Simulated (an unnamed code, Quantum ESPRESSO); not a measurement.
# One crystal, two programs: phonons of Re

Re (space group Fm3̄m, No. 225), a = 3.858 Å. All runs use LDA.

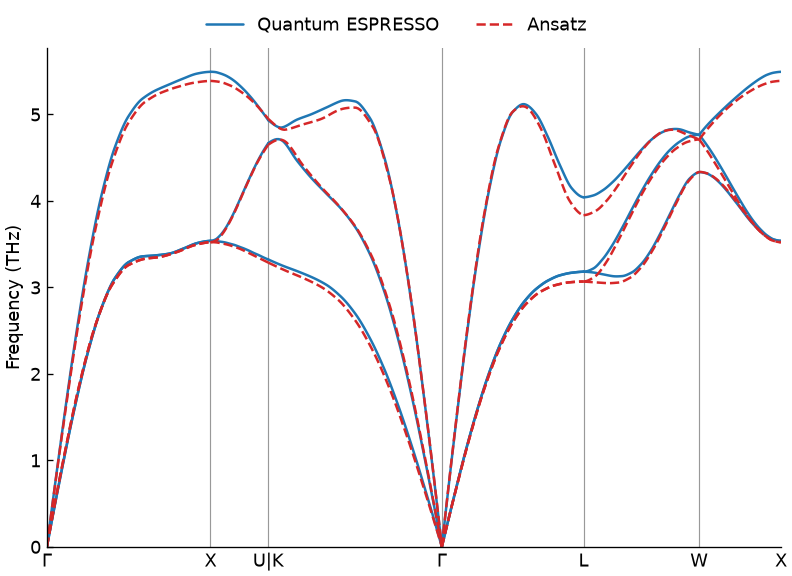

```
branch at L  Quantum ESPRESSO (THz)  unnamed (THz)
          1                    3.18          3.07
          2                    3.18          3.07
          3                    4.04          3.83
```

The largest difference at the labelled points that lie on all the meshes is 0.21 THz, at L between Quantum ESPRESSO and the unnamed code: 3.8 % of the highest frequency. Besides the program, at least the smearing and the cutoffs differ between the runs.

This is not the usual form of Re, which has the space group P6₃/mmc.

Values given without a source come from calculations.

Measured cost of this study's runs, whether or not they are used above (LDA, Re, 1 atom, k-mesh 16×16×16), on shared hosts:

| program | run | cutoff | q-mesh | hardware | wall time |
| --- | --- | --- | --- | --- | --- |
| unnamed code | DFPT phonons | 816.3 eV | 4×4×4 | 8 threads of AMD EPYC 7R43 (Zen 3) | 44 s |

Each time is that of one step. Some steps read the files of earlier runs, which need not all be listed here.

[This study's Quantum ESPRESSO runs used version 7.5.]
